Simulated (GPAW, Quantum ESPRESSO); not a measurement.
# Core-hole calculation of the Zn K edge in ZnO (zincite, P6_3mc)

Do two independent programs agree on the Zn K edge of ZnO (zincite, P6_3mc)? The same cell and functional are run with XSpectra and with GPAW.

Calculated with Quantum ESPRESSO 7.5; core-hole supercells, plane-wave PAW PBE (first program; GPAW 26.7.0 follows as the second).

An experiment to compare with: “Ultrafast dynamic Coulomb screening of X-ray core excitons in photoexcited semiconductors” (2024, arxiv:2412.01945). Picosecond X-ray transient absorption at the Zn K- and L3-edges of photoexcited ZnO thin films was measured as a function of laser fluence, with thermal contributions subtracted. The spectral changes were compared with many-body calculations to show that photoexcited carriers screen the core excitons. It reports Zn K-edge features by X-ray absorption spectroscopy in fluorescence mode on (0001)-oriented 283 nm film grown by pulsed laser deposition on c-sapphire, p-polarised beam at 45 deg incidence; the values are set beside the results at the end.

## 1. The structure

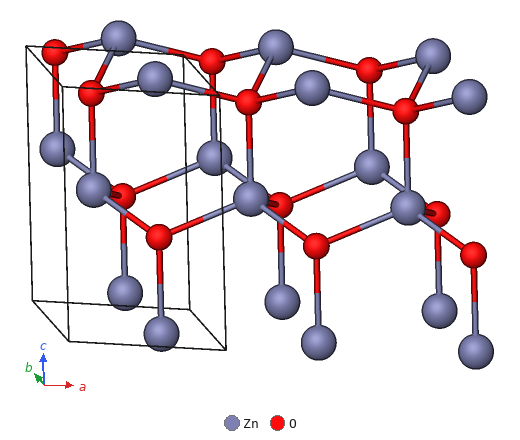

The starting structure, seen slightly off an axis (zinc blue, oxygen red). 3×2×1 cells are drawn. Some periodic images of atoms are drawn too.

Coordinates:

```cif
data_structure
_symmetry_space_group_name_H-M 'P6_3mc'
_symmetry_Int_Tables_number 186
_cell_length_a 3.2493
_cell_length_b 3.2493
_cell_length_c 5.2057
_cell_angle_alpha 90.000
_cell_angle_beta 90.000
_cell_angle_gamma 120.000
_cell_volume 47.60
loop_
_atom_site_label
_atom_site_type_symbol
_atom_site_symmetry_multiplicity
_atom_site_Wyckoff_symbol
_atom_site_fract_x
_atom_site_fract_y
_atom_site_fract_z
_atom_site_occupancy
Zn1 Zn 2 b 0.66667 0.33333 0.00000 1
O1 O 2 b 0.33333 0.66667 0.87901 1
```

## 2. The field without a hole (Quantum ESPRESSO)

A plain self-consistent run shows whether there is a gap, which decides the set-up of the core-hole run.

The PAW data sets are made with ld1.x, with reconstruction data.

The input, scf.in:

```
&control
   calculation='scf', prefix='x', pseudo_dir='../pp', outdir='tmp', tprnfor=.true.
/
&system
   ibrav=0, nat=4, ntyp=3, nbnd=22
   ecutwfc=62, ecutrho=400
   occupations='smearing', smearing='mv', degauss=0.015
/
&electrons
   conv_thr=4.0e-08, electron_maxstep=120
   mixing_beta=0.5
/
ATOMIC_SPECIES
Zn3 1.0 Zn.pbe-dn-kjpaw.UPF
Zn 1.0 Zn.pbe-dn-kjpaw.UPF
O 1.0 O.pbe-n-kjpaw.UPF
CELL_PARAMETERS angstrom
  3.24930800 0.00000000 0.00000000
  -1.62465400 2.81398327 0.00000000
  0.00000000 0.00000000 5.20570900
ATOMIC_POSITIONS crystal
Zn3  0.66666667 0.33333333 0.00000000
Zn   0.33333333 0.66666667 0.50000000
O    0.33333333 0.66666667 0.87901000
O    0.66666667 0.33333333 0.37901000
K_POINTS automatic
9 9 5 0 0 0
```

On the command line:

```console
> OMP_NUM_THREADS=1 mpirun --oversubscribe --bind-to none -np 4 pw.x -nk 4 -in scf.in > scf.out
```

What it wrote:

```text
     [... banner and references ...]
using ibrav=0 with symmetry is DISCOURAGED, use correct ibrav instead

     G-vector sticks info
     --------------------

     Using Slab Decomposition

     bravais-lattice index     =            0
     lattice parameter (alat)  =       6.1403  a.u.
     unit-cell volume          =     321.2099 (a.u.)^3
     number of atoms/cell      =            4
     number of atomic types    =            3
     number of electrons       =        36.00
     number of Kohn-Sham states=           22
     kinetic-energy cutoff     =      62.0000  Ry
     charge density cutoff     =     400.0000  Ry
     scf convergence threshold =      4.0E-08
     mixing beta               =       0.5000
     number of iterations used =            8  plain     mixing
     Exchange-correlation= SLA  PW   PBX  PBC
                           (   1   4   3   4   0   0   0)

     celldm(1)=   6.140302  celldm(2)=   0.000000  celldm(3)=   0.000000
     celldm(4)=   0.000000  celldm(5)=   0.000000  celldm(6)=   0.000000

     crystal axes: (cart. coord. in units of alat)
               a(1) = (   1.000000   0.000000   0.000000 )
               a(2) = (  -0.500000   0.866025   0.000000 )
               a(3) = (   0.000000   0.000000   1.602098 )

     reciprocal axes: (cart. coord. in units 2 pi/alat)
               b(1) = (  1.000000  0.577350 -0.000000 )
               b(2) = (  0.000000  1.154701  0.000000 )
               b(3) = (  0.000000 -0.000000  0.624182 )

     PseudoPot. #1 for Zn:     Pseudo is Projector augmented-wave + core cor, Zval = 12.0

     PseudoPot. #2 for Zn:     Pseudo is Projector augmented-wave + core cor, Zval = 12.0

     ../pp/O.pbe-n-kjpaw.UPF
     Pseudo is Projector augmented-wave + core cor, Zval =  6.0
     Shape of augmentation charge: PSQ
     Using radial grid of 1095 points,  4 beta functions with:
                l(1) =   0
                l(2) =   0
                l(3) =   1
                l(4) =   1
     Q(r) pseudized with 0 coefficients

     atomic species   valence    mass     pseudopotential
     Zn3              12.00     1.00000     Zn( 1.00)
     Zn               12.00     1.00000     Zn( 1.00)
     O                 6.00     1.00000     O ( 1.00)

      6 Sym. Ops. (no inversion) found

   Cartesian axes

     site n.     atom                  positions (alat units)
         1        Zn3    tau(   1) = (   0.5000000   0.2886751   0.0000000  )
         2        Zn     tau(   2) = (  -0.0000000   0.5773503   0.8010489  )
         3        O      tau(   3) = (  -0.0000000   0.5773503   1.4082599  )
         4        O      tau(   4) = (   0.5000000   0.2886751   0.6072111  )

     number of k points=    50  Marzari-Vanderbilt smearing, width (Ry)=  0.0150
                       cart. coord. in units 2pi/alat
        k(    1) = (   0.0000000   0.0000000   0.0000000), wk =   0.0049383
        k(    2) = (   0.0000000   0.0000000   0.1248363), wk =   0.0098765
        k(    3) = (   0.0000000   0.0000000   0.2496727), wk =   0.0098765
        k(    4) = (   0.0000000   0.1283001   0.0000000), wk =   0.0296296
        k(    5) = (   0.0000000   0.1283001   0.1248363), wk =   0.0296296
[...]
k(   48) = (  -0.1111111  -0.4490502   0.2496727), wk =   0.0592593
        k(   49) = (  -0.2222222  -0.5132002   0.1248363), wk =   0.0592593
        k(   50) = (  -0.2222222  -0.5132002   0.2496727), wk =   0.0592593

     Dense  grid:    43461 G-vectors     FFT dimensions: (  40,  40,  64)

     Smooth grid:    21229 G-vectors     FFT dimensions: (  32,  32,  50)

     Initial potential from superposition of free atoms

     starting charge      35.9925, renormalised to      36.0000
     Starting wfcs are   26 randomized atomic wfcs
     Checking if some PAW data can be deallocated...

     per-process dynamical memory:    67.1 Mb

     Self-consistent Calculation

[...]
total energy              =    -570.90843909 Ry
     estimated scf accuracy    <       0.00000007 Ry

     iteration # 13     ecut=    62.00 Ry     beta= 0.50
     Davidson diagonalization with overlap
     ethr =  1.81E-10,  avg # of iterations =  5.0

     End of self-consistent calculation

          k = 0.0000 0.0000 0.0000 (  2683 PWs)   bands (ev):

   -10.8184 -10.0867   1.6020   1.6020   1.6421   1.6464   1.8003   1.8003
     2.7909   2.7909   3.0074   3.0074   3.2723   6.4687   6.4687   7.2081
     7.2806   7.2806   8.0634  12.4880  15.5316  20.1397

          k = 0.0000 0.0000 0.1248 (  2665 PWs)   bands (ev):

   -10.7519 -10.1601   1.4976   1.5670   1.6121   1.6121   1.7715   1.7715
     2.8193   2.8193   2.9955   2.9955   3.6993   6.4962   6.5479   6.5479
     7.2050   7.2050   8.9044  12.1566  15.8320  20.1486

          k = 0.0000 0.0000 0.2497 (  2634 PWs)   bands (ev):

   -10.5747 -10.3487   1.3653   1.4206   1.6468   1.6468   1.7071   1.7071
[...]
7.0049   7.0049  10.1293  11.2914  16.7256  18.2176

          k = 0.0000 0.1283 0.0000 (  2657 PWs)   bands (ev):

[...]
7.1251   7.1940   8.9223  12.9880  15.5248  18.9596

          k = 0.0000 0.1283 0.1248 (  2656 PWs)   bands (ev):

[...]
7.0212   7.1114   9.4353  12.6056  15.8334  19.0123

[...]
k = 0.3333 0.5774 0.0000 (  2616 PWs)   bands (ev):

[...]
k = 0.3333 0.5774 0.1248 (  2643 PWs)   bands (ev):

[...]
k = 0.3333 0.5774 0.2497 (  2655 PWs)   bands (ev):

[...]
k = 0.0000-0.1283 0.1248 (  2656 PWs)   bands (ev):

[...]
k = 0.0000-0.1283 0.2497 (  2652 PWs)   bands (ev):

[...]
k = 0.0000-0.2566 0.1248 (  2649 PWs)   bands (ev):

[...]
k = 0.0000-0.2566 0.2497 (  2637 PWs)   bands (ev):

[...]
k = 0.0000-0.3849 0.1248 (  2641 PWs)   bands (ev):

[...]
k = 0.0000-0.3849 0.2497 (  2646 PWs)   bands (ev):

[...]
k = 0.0000-0.5132 0.1248 (  2651 PWs)   bands (ev):

[...]
k = 0.0000-0.5132 0.2497 (  2651 PWs)   bands (ev):

[...]
k =-0.1111-0.3208 0.1248 (  2645 PWs)   bands (ev):

[...]
k =-0.1111-0.3208 0.2497 (  2644 PWs)   bands (ev):

[...]
k =-0.1111-0.4491 0.1248 (  2652 PWs)   bands (ev):

[...]
k =-0.1111-0.4491 0.2497 (  2646 PWs)   bands (ev):

[...]
5.8769   6.2087  12.7798  13.5057  15.8632  15.9891

          k =-0.2222-0.5132 0.1248 (  2639 PWs)   bands (ev):

[...]
2.7910   2.8997   3.0833   3.2161   3.5076   3.9318   4.1988   5.1683
     5.6735   6.0137  13.7530  14.7821  15.4171  15.8602

          k =-0.2222-0.5132 0.2497 (  2652 PWs)   bands (ev):

   -10.0119  -9.9620   1.4129   1.4554   1.8397   1.9657   2.2460   2.2527
     2.8650   2.9027   3.1631   3.2517   3.5994   3.7798   4.6717   5.2000
     5.8212   6.1291  13.8892  14.3459  15.6824  15.9681

     the Fermi energy is     7.8426 ev

     WARNING: integrated charge=    36.00019836, expected=    36.00000000

!    total energy              =    -570.90843953 Ry
     total all-electron energy =     -7485.396255 Ry
     estimated scf accuracy    <       0.00000004 Ry
     smearing contrib. (-TS)   =       0.00000219 Ry
     internal energy E=F+TS    =    -570.90844172 Ry

     The total energy is F=E-TS. E is the sum of the following terms:
     one-electron contribution =    -150.70686566 Ry
     hartree contribution      =     117.10158972 Ry
     xc contribution           =    -109.56956251 Ry
     ewald contribution        =    -217.74669760 Ry
     one-center paw contrib.   =    -209.98690566 Ry

     convergence has been achieved in  13 iterations

     Forces acting on atoms (cartesian axes, Ry/au):

     atom    1 type  1   force =     0.00000000    0.00000000   -0.00271431
     atom    2 type  2   force =     0.00000000   -0.00000000   -0.00270817
     atom    3 type  3   force =     0.00000000    0.00000000    0.00271115
     atom    4 type  3   force =     0.00000000   -0.00000000    0.00271133

     Total force =     0.005422     Total SCF correction =     0.000034

     XML data file, charge density, pseudopotentials, collected wavefunctions

=------------------------------------------------------------------------------=
   JOB DONE.
=------------------------------------------------------------------------------=
```

Elapsed: 23 s, on 4 MPI ranks of Arm Neoverse V1, shared host; peak memory 0.12 GiB.

Absorbing atoms carry a label of their own (element plus a letter or digit), as the spectrum program needs them as separate species.

The mesh shows a gap of 0.78 eV, so the hole is first treated in a charged cell, without the excited electron.

## 3. Spectrum without a core hole, Zn atom 1 (Quantum ESPRESSO)

This cheap baseline ignores the attraction of the hole: it shows the absorber's empty states as they are in the ground state.

The absorber has 4 O at 1.97 Å (tetrahedral, site symmetry 3m).

The input, xspectra.in:

```
&input_xspectra
   calculation='xanes_dipole', edge='K'
   prefix='x', outdir='tmp', xiabs=1, xe0=7.672
   xonly_plot=.false., x_save_file='xanes.sav'
   xniter=3000, xcheck_conv=20, xerror=0.005
   xcoordcrys=.false., xepsilon(1)=1, xepsilon(2)=0, xepsilon(3)=0
/
&plot
   xnepoint=413, xemin=-10, xemax=45, terminator=.true., cut_occ_states=.true.
   xgamma=0.4
/
&pseudos
   filecore='../Zn.wfc'
/
&cut_occ
   cut_desmooth=0.1, cut_stepl=0.05, cut_stepu=0.05, cut_ierror=1e-5
/
6 6 4 0 0 0
```

On the command line:

```console
> OMP_NUM_THREADS=1 mpirun --oversubscribe --bind-to none -np 4 xspectra.x -nk 4 -in xspectra.in > xspectra.out
```

What it wrote:

```text
     [... banner and references ...]
Reading input_file

     calculation: xanes_dipole

     xepsilon  [cartesian coordinates]:   1.000000   0.000000   0.000000

     xonly_plot: FALSE
        => complete calculation: Lanczos + spectrum plot

     filecore (core-wavefunction file): ../Zn.wfc

     main plot parameters:
        cut_occ_states: TRUE
        gamma_mode:  constant
        -> using xgamma [eV]:  0.40
        xemin [eV]: -10.00
        xemax [eV]:  45.00
        xnepoint:  413
        xe0 [eV]:   7.672000 (energy zero read in input file)

[...]
Results of STEP 1 successfully written in x_save_file
     x_save_file name:
     ->  xanes.sav
     x_save_file version:  2

     ... End STEP 1 ...

     ... Begin STEP 2 ...

     The spectrum is calculated using the following parameters:
        xe0 [eV]:    7.6720
        the occupied states are elimintate from the spectrum
        xemin [eV]: -10.00
        xemax [eV]:  45.00
        xnepoint:  413
        constant broadening parameter [eV]:    0.400
        Core level energy [eV]:  -9659.
         (from electron binding energy of neutral atoms in X-ray data booklet)

     Cross-section successfully written in xanes.dat

     ... End STEP 2 ...

                                END JOB XSpectra
```

The job ended after 39 s (4 MPI ranks; peak memory 0.09 GiB).

The core hole lives too briefly for so narrow a line (tabulated full width 1.7 eV). The run keeps xgamma small, and the tables are broadened afterwards: Lorentzian half width 0.83 eV up to 4 eV, rising linearly to 1.75 eV at 25 eV (not a setting of the program: the run's 0.4 eV curve was folded afterwards with a further Lorentzian).

The Zn K spectrum, Zn atom 1, no core hole (energy from the lowest empty level; intensity scaled to a mean of 1 over the first 20 eV; folded afterwards to Lorentzian half width 0.83 eV up to 4 eV, rising linearly to 1.75 eV at 25 eV; the points at xe0, where the cut of filled states can leave a spike, are interpolated; polarised curves are means over the symmetry-equivalent atoms):

| E (eV) | isotropic | ε ⊥ c | ε ∥ c |
| --- | --- | --- | --- |
| -2.0 | 0.06 | 0.06 | 0.06 |
| -0.5 | 0.08 | 0.08 | 0.08 |
| 1.0 | 0.11 | 0.11 | 0.11 |
| 2.5 | 0.17 | 0.17 | 0.17 |
| 4.0 | 0.32 | 0.32 | 0.31 |
| 5.5 | 0.51 | 0.51 | 0.49 |
| 7.0 | 0.69 | 0.67 | 0.71 |
| 8.5 | 0.90 | 0.80 | 1.09 |
| 10.0 | 1.31 | 1.21 | 1.53 |
| 11.5 | 1.77 | 1.90 | 1.49 |
| 13.0 | 2.08 | 2.41 | 1.43 |
| 14.5 | 1.71 | 1.67 | 1.79 |
| 16.0 | 1.32 | 1.22 | 1.52 |
| 17.5 | 1.13 | 1.06 | 1.27 |
| 19.0 | 1.12 | 1.06 | 1.25 |
| 20.5 | 1.31 | 1.22 | 1.50 |
| 22.0 | 1.43 | 1.37 | 1.55 |
| 23.5 | 1.37 | 1.40 | 1.32 |
| 25.0 | 1.43 | 1.53 | 1.21 |
| 26.5 | 1.38 | 1.47 | 1.20 |
| 28.0 | 1.32 | 1.34 | 1.30 |
| 29.5 | 1.27 | 1.23 | 1.35 |
| 31.0 | 1.25 | 1.25 | 1.24 |

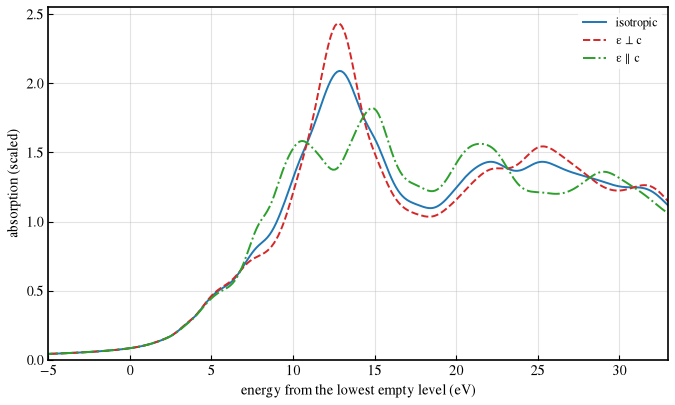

The Zn K edge, Zn atom 1, no core hole: main maxima at 12.8, 22.2 and 25.3 eV.

Main maxima below 30 eV (height): 12.8 eV (2.09), 22.2 eV (1.43) and 25.3 eV (1.43). A K edge sees empty p states on the absorber.

## 4. Supercell without a hole, the energy reference (Quantum ESPRESSO)

The photon energy needs a difference of total energies, so the cell and mesh of the coming hole run are first run without a hole.

The input, scf.in:

```
&control
   calculation='scf', prefix='x', pseudo_dir='../pp', outdir='tmp', tprnfor=.true.
/
&system
   ibrav=0, nat=32, ntyp=2, nbnd=148
   ecutwfc=62, ecutrho=400
   occupations='fixed'
/
&electrons
   conv_thr=3.2e-07, electron_maxstep=120
   mixing_beta=0.5
/
ATOMIC_SPECIES
Zn 1.0 Zn.pbe-dn-kjpaw.UPF
O 1.0 O.pbe-n-kjpaw.UPF
CELL_PARAMETERS angstrom
  -4.87396200 2.81398327 5.20570900
  4.87396200 -2.81398327 5.20570900
  3.24930800 5.62796655 5.20570900
ATOMIC_POSITIONS crystal
Zn   0.79166667 0.95833333 0.25000000
Zn   0.29166667 0.45833333 0.25000000
Zn   0.41666667 0.08333333 0.50000000
Zn   0.91666667 0.58333333 0.50000000
Zn   0.04166667 0.20833333 0.75000000
Zn   0.54166667 0.70833333 0.75000000
Zn   0.66666667 0.33333333 0.00000000
Zn   0.16666667 0.83333333 0.00000000
Zn   0.20833333 0.04166667 0.25000000
Zn   0.70833333 0.54166667 0.25000000
Zn   0.83333333 0.16666667 0.50000000
Zn   0.33333333 0.66666667 0.50000000
Zn   0.45833333 0.29166667 0.75000000
Zn   0.95833333 0.79166667 0.75000000
Zn   0.08333333 0.41666667 0.00000000
Zn   0.58333333 0.91666667 0.00000000
O    0.39783833 0.23117167 0.25000000
O    0.89783833 0.73117167 0.25000000
O    0.02283833 0.35617167 0.50000000
O    0.52283833 0.85617167 0.50000000
O    0.64783833 0.48117167 0.75000000
O    0.14783833 0.98117167 0.75000000
O    0.27283833 0.60617167 0.00000000
O    0.77283833 0.10617167 0.00000000
O    0.98117167 0.14783833 0.25000000
O    0.48117167 0.64783833 0.25000000
O    0.60617167 0.27283833 0.50000000
O    0.10617167 0.77283833 0.50000000
O    0.23117167 0.39783833 0.75000000
O    0.73117167 0.89783833 0.75000000
O    0.85617167 0.52283833 0.00000000
O    0.35617167 0.02283833 0.00000000
K_POINTS automatic
3 3 3 0 0 0
```

On the command line:

```console
> OMP_NUM_THREADS=1 mpirun --oversubscribe --bind-to none -np 4 pw.x -nk 4 -in scf.in > scf.out
```

What it wrote:

```text
     [... banner and references ...]
[banner, memory and clock lines left out]
Found identity + (  0.5000  0.5000  0.0000) symmetry
     This is a supercell, fractional translations are disabled
     using ibrav=0 with symmetry is DISCOURAGED, use correct ibrav instead

     G-vector sticks info

     bravais-lattice index     =            0
     lattice parameter (alat)  =      14.4874  a.u.
     unit-cell volume          =    2569.6789 (a.u.)^3
     number of atoms/cell      =           32
     number of atomic types    =            2
[...]
total energy              =   -4567.13883088 Ry
     estimated scf accuracy    <       0.21323305 Ry

[...]
ethr =  6.73E-10,  avg # of iterations =  5.6

     total energy              =   -4567.26811609 Ry
     estimated scf accuracy    <       0.00000738 Ry

     iteration # 24     ecut=    62.00 Ry     beta= 0.50
     Davidson diagonalization with overlap
     ethr =  6.73E-10,  avg # of iterations =  1.7

     total energy              =   -4567.26811320 Ry
     estimated scf accuracy    <       0.00000664 Ry

     iteration # 25     ecut=    62.00 Ry     beta= 0.50
     Davidson diagonalization with overlap
```

Wall time 22 min (4 MPI ranks); peak memory 0.05 GiB.

The run was cut off at its time limit.

The time allowed ran out, so this step gives no result.

[end of part 1 of 6]

[Banner, clock and machine lines of the logs are left out without a mark of their own.]

[Logs are printed without paths, hosts, clocks, repeated set-up lines and the standing remarks that a program may print on its own settings, such as how far it seeks lower states.]

[Hosts, paths, dates, database ids (printed as entryN), source tags and the programs' standing remarks are cut or masked in the printed files.]

[Lists of maxima count a maximum above −3 eV only where it reaches 4 % of the highest in the window and stands out from its surroundings by 2 % of it (1.5 % where it reaches 55 %); shoulders and weaker maxima are passed over, and of the rest the first, up to two pre-edge ones and the few strongest are named.]
